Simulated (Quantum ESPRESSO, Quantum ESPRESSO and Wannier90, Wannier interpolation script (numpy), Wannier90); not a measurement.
# HfCo: Hall response at cheaper and tighter settings

Cheaper and tighter settings are run for HfCo. Which results move, and what do they cost?

Program: Quantum ESPRESSO and Wannier90. Level of theory: PBE, plane waves, spinors with spin–orbit coupling; Wannier interpolation. Results are calculated unless marked as measured.

### 1. Starting point

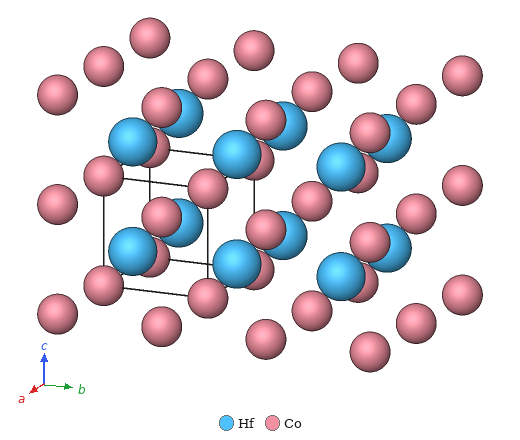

The starting structure, seen slightly off an axis (hafnium blue, cobalt pink). 2×3×2 cells are drawn. Some periodic images of atoms are drawn too.

The cell is taken from the Crystallography Open Database. 

### 2. SCF on spinors, Quantum ESPRESSO

Anomalous and spin Hall currents need spin–orbit coupling here, so the states are spinors from the start. The run fixes the density and the energy scale for the windows of the Wannier step. With the coupling on, the direction of the moments lowers the symmetry and decides which components may be finite.

Starting order: parallel moments, majority spin along (0.00, 0.00, 1.00).

File scf.in:

```
&control
  calculation = 'scf', prefix = 'w', outdir = './tmp', pseudo_dir = './pseudo'
/
&system
  ibrav = 0, nat = 2, ntyp = 2
  ecutwfc = 72
  occupations = 'smearing', smearing = 'fd', degauss = 0.003675
  nbnd = 55
  noncolin = .true., lspinorb = .true.
  starting_magnetization(2) = 0.176, angle1(2) = 0.0000, angle2(2) = 0.0000
/
&electrons
  conv_thr = 1e-09, mixing_beta = 0.4, mixing_mode = 'plain', electron_maxstep = 100
/
CELL_PARAMETERS angstrom
 3.16400000 0.00000000 0.00000000
 0.00000000 3.16400000 0.00000000
 0.00000000 0.00000000 3.16400000
ATOMIC_SPECIES
 Hf 1.0 Hf.upf
 Co 1.0 Co.upf
ATOMIC_POSITIONS crystal
 Hf 0.50000000 0.50000000 0.50000000
 Co 0.00000000 0.00000000 0.00000000
K_POINTS automatic
 5 5 5 0 0 0
```

Command:

```
$ OMP_NUM_THREADS=1 mpirun -n 4 pw.x -nk 4 -in scf.in > scf.out
```

What it wrote:

```text
[excerpt: banner, timings and solver notes left out]
Program PWSCF v.7.5 starts
     bravais-lattice index     =            0
     lattice parameter (alat)  =       5.9791  a.u.
     unit-cell volume          =     213.7500 (a.u.)^3
     number of atoms/cell      =            2
     number of atomic types    =            2
     number of electrons       =        29.00
     number of Kohn-Sham states=           55
[...]
Called by *egterg:
     Called by h_psi:
                                        0.00s GPU  (     274 calls)
     General routines
     Parallel routines
=------------------------------------------------------------------------------=
   JOB DONE.
=------------------------------------------------------------------------------=
=------------------------------------------------------------------------------=
   JOB DONE.
=------------------------------------------------------------------------------=
[key lines of the parts left out:]
total magnetization       =     0.00    -0.00     0.91 Bohr mag/cell
!    total energy              =    -419.14063850 Ry
the Fermi energy is    16.9196 ev
convergence has been achieved in  13 iterations
```

Elapsed: 24 s, on 4 MPI ranks of Arm Neoverse V2, shared host.

This step gave:

| Quantity | Value |
| --- | --- |
| Fermi energy | 16.92 eV |
| magnetization | 0, 0, 0.91 μB |
| absolute magnetization | 1.21 μB |

The run ends ferromagnetic, in the typed pattern.

### 3. Non-self-consistent run

This interface needs every point of a uniform mesh, without symmetry, and many empty states for the outer window.

File nscf.in:

```
&control
  calculation = 'nscf', prefix = 'w', outdir = './tmp', pseudo_dir = './pseudo', verbosity = 'low'
/
&system
  ibrav = 0, nat = 2, ntyp = 2
  ecutwfc = 72
  occupations = 'smearing', smearing = 'fd', degauss = 0.003675
  nbnd = 90
  noncolin = .true., lspinorb = .true.
  starting_magnetization(2) = 0.176, angle1(2) = 0.0000, angle2(2) = 0.0000
  nosym = .true., noinv = .true.
/
&electrons
  conv_thr = 1e-09, mixing_beta = 0.4, mixing_mode = 'plain', electron_maxstep = 100, diago_full_acc = .true.
/
CELL_PARAMETERS angstrom
 3.16400000 0.00000000 0.00000000
 0.00000000 3.16400000 0.00000000
 0.00000000 0.00000000 3.16400000
ATOMIC_SPECIES
 Hf 1.0 Hf.upf
 Co 1.0 Co.upf
ATOMIC_POSITIONS crystal
 Hf 0.50000000 0.50000000 0.50000000
 Co 0.00000000 0.00000000 0.00000000
K_POINTS crystal
64
 0.0000000000 0.0000000000 0.0000000000 0.01562500
 0.0000000000 0.0000000000 0.2500000000 0.01562500
 0.0000000000 0.0000000000 0.5000000000 0.01562500
 ... (the rest of the uniform mesh)
```

Command:

```
$ OMP_NUM_THREADS=1 mpirun -n 4 pw.x -nk 4 -in nscf.in > nscf.out
```

What it wrote:

```text
[excerpt: banner, timings and solver notes left out]
[banner, memory and clock lines left out]
     bravais-lattice index     =            0
     lattice parameter (alat)  =       5.9791  a.u.
     unit-cell volume          =     213.7500 (a.u.)^3
     number of atoms/cell      =            2
     number of atomic types    =            2
     number of electrons       =        29.00
     number of Kohn-Sham states=           90
     kinetic-energy cutoff     =      72.0000  Ry
     charge density cutoff     =     288.0000  Ry
[...]
39.0812  39.1505  44.0062  44.0383  44.1177  44.1509  44.8196  44.9056
    46.2198  46.2539  46.5335  46.5660  46.9712  47.0083  48.6961  48.7382
    52.5614  52.5655  52.5969  52.6012  56.1620  56.2171  56.3398  56.3967
    58.6564  58.7449  59.1209  59.1344  59.2825  59.3011  61.0452  61.0953
    62.0432  62.0724
     the Fermi energy is    17.1659 ev
     (compare with:    16.9196 eV, computed in scf)
     XML data file, pseudopotentials, collected wavefunctions
                                        0.00s GPU  (     624 calls)
                                        0.00s GPU  (     624 calls)
```

Elapsed: 90 s, on 4 MPI ranks; 6 min of CPU time.

### 4. Overlaps, projections and spin matrices

Overlaps between neighbouring points give spreads and the position operator; the spin matrices serve the spin current.

File pw2wan.in:

```
&inputpp
  outdir = './tmp', prefix = 'w', seedname = 'w'
  write_mmn = .true., write_amn = .true., write_spn = .true., spn_formatted = .true.
/
```

Command:

```
$ OMP_NUM_THREADS=1 mpirun -n 4 pw2wannier90.x -in pw2wan.in > pw2wannier90.out
```

What it wrote:

```text
[excerpt: banner, timings and solver notes left out]
[banner, memory and clock lines left out]
     Reading nscf_save data
     ./tmp/w.save/
     IMPORTANT: XC functional enforced from input :
     Exchange-correlation= PBE
                           (   1   4   3   4   0   0   0)
     Any further DFT definition will be discarded
     Please, verify this is what you really want
     Reading collected, re-writing distributed wavefunctions
      Spin CASE ( non-collinear )
  Wannier mode is: standalone
  -----------------
  *** Reading nnkp
  -----------------
[...]
0.500000    0.500000    0.500000  1  1  1    1.000000
[... cut ...]
  *** Compute  A projections
  Number of local k points =       64
  AMN calculated
  ---------------
  *** Compute  M
  ---------------
  Number of local k points =       64
  MMN calculated
  ------------------
  *** Compute  Spin
  ------------------
  Number of local k points =       64
  SPIN calculated
  *** Orbital terms are not computed
  *** SHC terms are not computed
  ----------------
  *** Write bands
  ----------------
  *** Plot info is not printed
  *** Parity info is not printed
  ------------
  *** Stop pp
  ------------
     Internal routines:
     Internal routines:
```

The job ended after 19 s (4 MPI ranks).

### 5. Subspace and localisation

Wannier90 first disentangles the subspace, then fixes the gauge.

File w.win:

```
num_wann = 36
num_bands = 74
exclude_bands = 1-16
dis_win_max = 58.45
dis_froz_max = 18.92
dis_num_iter = 200
dis_conv_tol = 1e-7
dis_mix_ratio = 0.8
num_iter = 200
conv_tol = 1e-6
conv_window = 4
num_print_cycles = 50
guiding_centres = true
spinors = true
spn_formatted = true
write_u_matrices = true
begin projections
f=0.500000,0.500000,0.500000:s;p;d
f=0.000000,0.000000,0.000000:s;p;d
end projections
begin unit_cell_cart
ang
 3.16400000 0.00000000 0.00000000
 0.00000000 3.16400000 0.00000000
 0.00000000 0.00000000 3.16400000
end unit_cell_cart
begin atoms_frac
Hf 0.50000000 0.50000000 0.50000000
Co 0.00000000 0.00000000 0.00000000
end atoms_frac
mp_grid = 4 4 4
begin kpoints
 0.0000000000 0.0000000000 0.0000000000
 0.0000000000 0.0000000000 0.2500000000
 0.0000000000 0.0000000000 0.5000000000
 ... (the rest of the uniform mesh)
end kpoints
```

Command:

```
$ OMP_NUM_THREADS=1 mpirun -n 4 wannier90.x w > wannier90.out
```

What it wrote:

```text
[excerpt: banners, tables of k-points and intermediate centres left out]
                                    SYSTEM
                                    ------
                              Lattice Vectors (Ang)
                    a_1     3.164000   0.000000   0.000000
                    a_2     0.000000   3.164000   0.000000
                    a_3     0.000000   0.000000   3.164000
                   Unit Cell Volume:      31.67447  (Ang^3)
                        Reciprocal-Space Vectors (Ang^-1)
                    b_1     1.985836   0.000000   0.000000
[...]
 All done: wannier90 exiting
```

Read from the output:

- gauge-invariant spread: 28.24 Å²
- diagonal spread: 0.002259 Å²
- off-diagonal spread: 5.889 Å²
- total spread: 34.13 Å²

### 6. Sums over the zone

The Berry curvature peaks sharply where spin–orbit coupling splits states near the Fermi energy, so the sum is repeated on finer meshes, and a temperature smooths the occupation step.

A script takes Wannier90's subspace and gauge as they are, with no iterations of its own, and reads the exact spin matrices. Pairs of states closer than 0.02 eV are damped in the spin and orbital sums (the key broadening serves the optics alone). Meshes are rounded to multiples of the Wannier mesh, and the results are averaged over the point group, which imposes its zeros and equalities. Vectors are given as (σ_yz, σ_zx, σ_xy). The axis is that of the majority spin, which the programs print as a positive magnetization (up less down electrons); the magnetic moment of electrons points against their spin, so papers that count along it give the other sign.

File berry.in:

```
seed = w
model = wannier90
reduce_mesh = true
fermi_energy = 16.91964
temperature = 200
threads = 4
electrons = 13
moments = 0.000 0.000 -0.057  -0.000 0.000 1.057
meshes = 32 32 32  68 68 68  100 100 100
outer_window = 8.66 58.45
frozen_window = 8.66 18.92
broadening = 0.1
plane = -0.5 -0.0 -0.5  1 0 0  0 0 1
plane_points = 61
node_window = 0.2
node_mesh = 14
```

Command:

```
$ python berry.py berry.in
```

What it wrote:

```text
Wannier interpolation of Berry-phase quantities

 bands 74, functions 36, k-points 64 (4 4 4), neighbours 6
 states in the outer window: 64 to 72; frozen: 16 to 20
 subspace: Omega_I = 28.2371 A^2 [...]; least singular value of the projections 5.07e-02; [...]; share on the trial orbitals 0.9631
 total spread 34.1283 A^2
   n      centre (A)                     spread (A^2)
   1    0.7175    1.5819    1.5821     1.1723
   2    0.7098    1.5820    1.5820     1.1659
   3    1.5820    1.5820    2.4453     1.1735
   4    1.5820    1.5820    2.4539     1.1668
   5    2.4466    1.5819    1.5820     1.1727
   6    2.4541    1.5820    1.5820     1.1661
[...]
sums are averaged over 16 operations of the point group (8 with time reversal)
 Fermi level of the model for 13 electrons at 200 K: 17.0781 eV (+159 meV from the typed one)
 model ready after 10 s

 anomalous Hall conductivity at the Fermi level (S/cm)
   mesh            T = 0: yz          zx          xy    |  T: yz          zx          xy       seconds   points summed
   32   32   32          0.0         0.0       -43.1  |         0.0         0.0       -64.2      18.8     32768
   68   68   68          0.0         0.0      -116.5  |         0.0         0.0       -77.3      15.1     25920
  100  100  100          0.0         0.0       -32.2  |         0.0         0.0       -81.8      43.8     75712
 mesh 32 32 32: spin Hall z:xy x:yz y:zx     334.3     330.2     286.2; orbital    3057.8    3212.2    3173.9; Nernst   0.000   0.000  -0.634
 mesh 68 68 68: spin Hall z:xy x:yz y:zx     320.1     325.8     272.3; orbital    3102.2    3206.7    3147.1; Nernst   0.000   0.000  -0.489
 mesh 100 100 100: spin Hall z:xy x:yz y:zx     324.1     335.2     284.6; orbital    3086.6    3195.6    3147.9; Nernst   0.000   0.000  -0.890
 largest part removed by the averaging on the shifted mesh 32 32 32 (noise of model and mesh): ahc 15, shc 18, ohc 24

 at the Fermi level, T = 200 K: states below 13.000, density of states 1.187 /eV a cell
 anomalous Nernst conductivity yz zx xy (A/(m K)):     0.000     0.000    -0.890
 plasma energies xx yy zz (eV):    4.662    4.662    4.686
 spin moment of the model (muB):    0.000    0.000    0.932
 orbital moment about the atoms (muB):   0.0000   0.0000   0.0852
 spin Hall conductivity ((hbar/e) S/cm); rows current, columns field
   x         0.0        0.0        0.0
             0.0        0.0      335.2
             0.0     -284.6        0.0
   y         0.0        0.0     -335.2
             0.0        0.0        0.0
           284.6        0.0        0.0
   z         0.0      324.1        0.0
          -324.1        0.0        0.0
             0.0        0.0        0.0
 orbital (atom-centred) Hall conductivity ((hbar/e) S/cm); rows current, columns field
   x         0.0        0.0        0.0
             0.0        0.0     3195.6
             0.0    -3147.9        0.0
   y         0.0        0.0    -3195.6
             0.0        0.0        0.0
          3147.9        0.0        0.0
   z         0.0     3086.6        0.0
         -3086.6        0.0        0.0
             0.0        0.0        0.0
[...]
curvature map on 61 x 61 points: largest |Omega| x y z (A^2)        9.1        5.3        6.8

 touching points of neighbouring bands within 0.2 eV: 40 found (7 s; the search isn't exhaustive)
    k (fractional)              lower band  E-EF (eV)  Chern number
  -0.4865  -0.4864   0.4985       15       0.003 line or unresolved
   0.4869   0.4870   0.4980       15       0.003 line or unresolved
  -0.0206  -0.1410  -0.4999       14       0.014 line or unresolved
  -0.1398  -0.0412   0.4999       14       0.038 line or unresolved
  -0.1362   0.0638   0.4997       14       0.074 line or unresolved
   0.0530  -0.1379   0.4997       14       0.054 line or unresolved
  -0.4999   0.0000  -0.1404       14      -0.001 line or unresolved
   0.0003  -0.4999  -0.1404       14      -0.002 line or unresolved
   0.1440  -0.4667  -0.0001       14       0.037 line or unresolved
  -0.4663   0.1494  -0.0001       14       0.074 line or unresolved
  -0.1463  -0.4669  -0.0001       14       0.053 line or unresolved
  -0.4566  -0.1571   0.0001       14       0.133 line or unresolved
   0.0308   0.1406   0.4998       14       0.024 line or unresolved
   0.1411   0.0122  -0.4999       14       0.007 line or unresolved
  -0.4662  -0.1483   0.0000       14       0.067 line or unresolved
  -0.1412  -0.4661  -0.0001       14       0.019 line or unresolved
   0.0002  -0.4999   0.1403       14      -0.002 line or unresolved
  -0.5000   0.0001   0.1403       14      -0.002 line or unresolved
   0.4867  -0.4868  -0.4983       15       0.003 line or unresolved
  -0.4867   0.4867  -0.4982       15       0.003 line or unresolved
  -0.4990  -0.4364  -0.0010       12       0.119 line or unresolved
  -0.0011  -0.3474   0.0317       13      -0.182 line or unresolved
   0.3969  -0.4707  -0.0011       12      -0.152 line or unresolved
   0.0625   0.0095   0.3283       13      -0.053 line or unresolved
  -0.4721   0.3962  -0.0006       12      -0.147 line or unresolved
  -0.3428   0.0013   0.0414       13      -0.150 line or unresolved
   0.1386   0.0502  -0.4998       14       0.051 line or unresolved
   0.1560  -0.4601  -0.0003       14       0.123 line or unresolved
  -0.2143   0.2734  -0.4999       14       0.167 line or unresolved
   0.4984  -0.0608   0.5000       12       0.095 line or unresolved
  -0.0637   0.4996   0.4997       12       0.082 line or unresolved
  -0.1536   0.4999   0.3839       14       0.142       -1
  -0.4999  -0.1525   0.3882       14       0.141       -1
   0.2793  -0.2093   0.4997       14       0.166 line or unresolved
  -0.2148  -0.2717   0.4998       14       0.168 line or unresolved
  -0.0349   0.0642   0.3244       13      -0.015 line or unresolved
   0.3484   0.0010   0.0295       13      -0.189 line or unresolved
  -0.4362   0.4981   0.0019       12       0.118 line or unresolved
  -0.4976   0.1527   0.5000       14       0.045 line or unresolved
  -0.0014   0.3375  -0.0506       13      -0.114 line or unresolved

 done after 98 s
```

It took 99 s on 4 threads; peak memory 0.36 GiB; 5.9 min of CPU time.

The model could not be held against a path, so its sums are not taken as properties.

Read from the output:

- least singular value of the projections: 0.05068

### 7. The state with spin–orbit coupling, Quantum ESPRESSO

The chain is run anew with the cutoff, the self-consistent mesh and the top of the frozen window raised together, so their effects aren't told apart.

Starting order: parallel moments, majority spin along (0.00, 0.00, 1.00).

scf.in, as its differences from that of step 2:

```diff
@@ -5,3 +5,3 @@
   ibrav = 0, nat = 2, ntyp = 2
-  ecutwfc = 72
+  ecutwfc = 82
   occupations = 'smearing', smearing = 'fd', degauss = 0.003675
@@ -25,2 +25,2 @@
 K_POINTS automatic
- 5 5 5 0 0 0
+ 7 7 7 0 0 0
```

Command:

```
$ OMP_NUM_THREADS=1 mpirun -n 4 pw.x -nk 4 -in scf.in > scf.out
```

What it wrote:

```text
[excerpt: banner, timings and solver notes left out]
[banner, memory and clock lines left out]
     bravais-lattice index     =            0
     lattice parameter (alat)  =       5.9791  a.u.
     unit-cell volume          =     213.7500 (a.u.)^3
     number of atoms/cell      =            2
     number of atomic types    =            2
     number of electrons       =        29.00
[...]
xc contribution           =     -84.67347314 Ry
     ewald contribution        =    -260.19658251 Ry
     total magnetization       =    -0.00     0.00     0.79 Bohr mag/cell
     absolute magnetization    =     1.06 Bohr mag/cell
     convergence has been achieved in  14 iterations
     XML data file, charge density, pseudopotentials, collected wavefunctions
                                        0.00s GPU  (     523 calls)
                                        0.00s GPU  (     523 calls)
[key lines of the parts left out:]
!    total energy              =    -419.16157235 Ry
the Fermi energy is    17.1427 ev
```

Run time: 56 s. Hardware: 4 MPI ranks; 3.7 min of CPU time.

This step gave:

* Fermi energy: 17.14 eV
* magnetization: 0, 0, 0.79 μB
* absolute magnetization: 1.06 μB

The run ends ferromagnetic, in the typed pattern.

Against the run before, the free energy moves by -142 meV an atom.

### 8. Wannier90

Wannier90 is run for this member, with up to 200 localisation steps.

w.win, as its differences from that of step 5:

```diff
@@ -4,3 +4,3 @@
 dis_win_max = 58.45
-dis_froz_max = 18.92
+dis_froz_max = 20.14
 dis_num_iter = 200
```

Command:

```
$ OMP_NUM_THREADS=1 mpirun -n 4 wannier90.x w > wannier90.out
```

What it wrote:

```text
[excerpt: banners, tables of k-points and intermediate centres left out]
                                    SYSTEM
                                    ------
                              Lattice Vectors (Ang)
                    a_1     3.164000   0.000000   0.000000
                    a_2     0.000000   3.164000   0.000000
                    a_3     0.000000   0.000000   3.164000
                   Unit Cell Volume:      31.67447  (Ang^3)
                        Reciprocal-Space Vectors (Ang^-1)
                    b_1     1.985836   0.000000   0.000000
[...]
 All done: wannier90 exiting
```

Numbers from this step:

```
gauge-invariant spread : 28.52 Å²
diagonal spread        : 0.002170 Å²
off-diagonal spread    : 6.314 Å²
total spread           : 34.84 Å²
```

[end of part 1 of 2]

[Logs and program files are shortened in this print: banners, set-up blocks, solver, clock and traceback lines can be left out without a mark of their own.]

[Logs are printed without paths, hosts, clocks, repeated set-up lines and the standing remarks that a program may print on its own settings, such as how far it seeks lower states.]

[Hosts, paths, dates, database ids (printed as entryN), source tags and the programs' standing remarks are cut or masked in the printed files.]

[Where a cell is said to come from a database of computed structures, the database is the Materials Project.]

[Lattice constants of own cells that a recipe calls measured were typed without a cited source.]
